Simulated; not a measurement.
# How the lattice of InP takes up heat

InP, cubic, space group F4̄3m (No. 216), with a = 5.827 Å. The phonons behind the curve were computed with LDA from force constants that density-functional perturbation theory gave on 4 × 4 × 4 wavevectors (a plane-wave cutoff of 420 eV and 12 × 12 × 12 k-points), at the computed lattice constants.

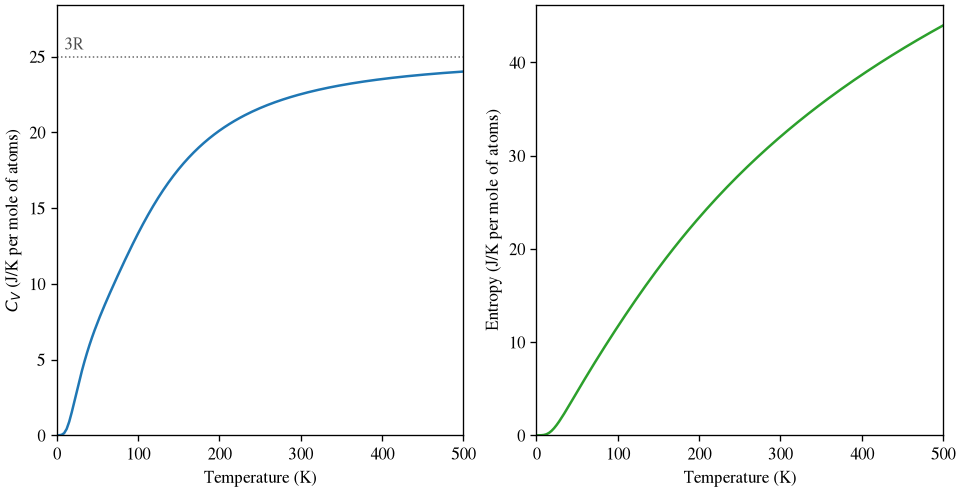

At 300 K the heat capacity is 22.5 J/K per mole of atoms, 90 % of the classical 3R = 24.9. Half of 3R is reached at 92 K and 90 % at 296 K. The highest phonon frequency is 346 cm⁻¹, which corresponds to 498 K: far below that temperature the stiffest modes are hardly excited. The vibrational entropy at 300 K is 32.0 J/K per mole of atoms. The calculation is harmonic and at constant volume, so a measured heat capacity at constant pressure lies somewhat higher at high temperature.

Cost of the run (DFPT phonons, LDA, InP, 2 atoms, k-mesh 12×12×12, cutoff 420 eV, q-mesh 4×4×4): 11 s of wall time on 1 × NVIDIA GB200 with 16 threads of Arm Neoverse V2, shared host.
